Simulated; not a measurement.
# Neighbours in SiO₂, shell by shell

Quartz (SiO₂) in the trigonal space group P3₁21, with a = 4.983 Å and c = 5.468 Å. Cell and atoms were relaxed with HSE06.

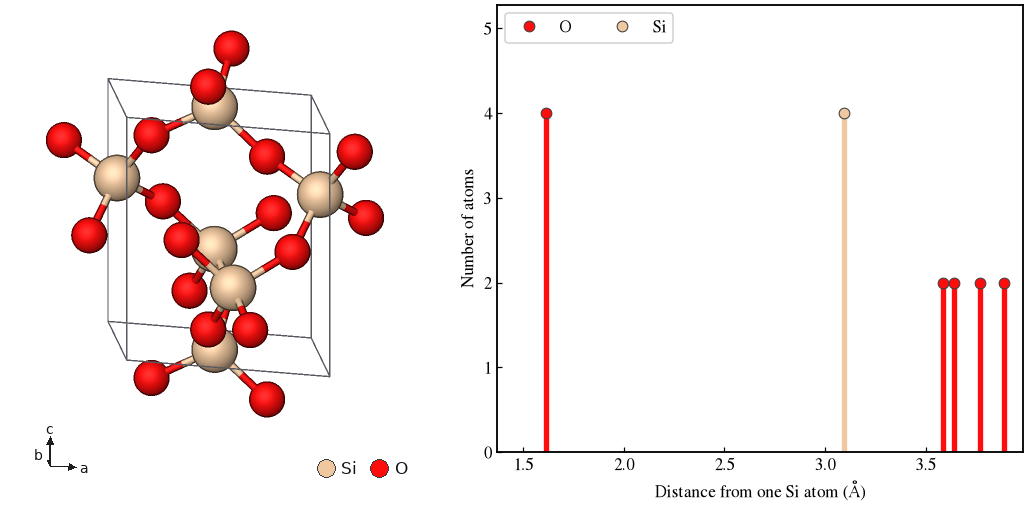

Counting outward from one Si, the atoms come in shells: 4 O at 1.61 Å, 4 Si at 3.09 Å, 2 O at 3.59 Å and 2 O at 3.64 Å. These are the distances at which a pair distribution function of the crystal peaks. The nearest other Si atoms lie 3.09 Å away, 1.92 times as far as the first shell.

```
distance (Å)  element  atoms
       1.612        O      4
       3.094       Si      4
       3.587        O      2
       3.638        O      2
       3.767        O      2
       3.888        O      2
```

Cost of the run (cell relaxation, HSE06, SiO2, 9 atoms, k-mesh 4×4×4, cutoff 420 eV): 11 min of wall time on 4 threads of Intel Xeon at 2.50GHz (Skylake/Cascade Lake), shared host.
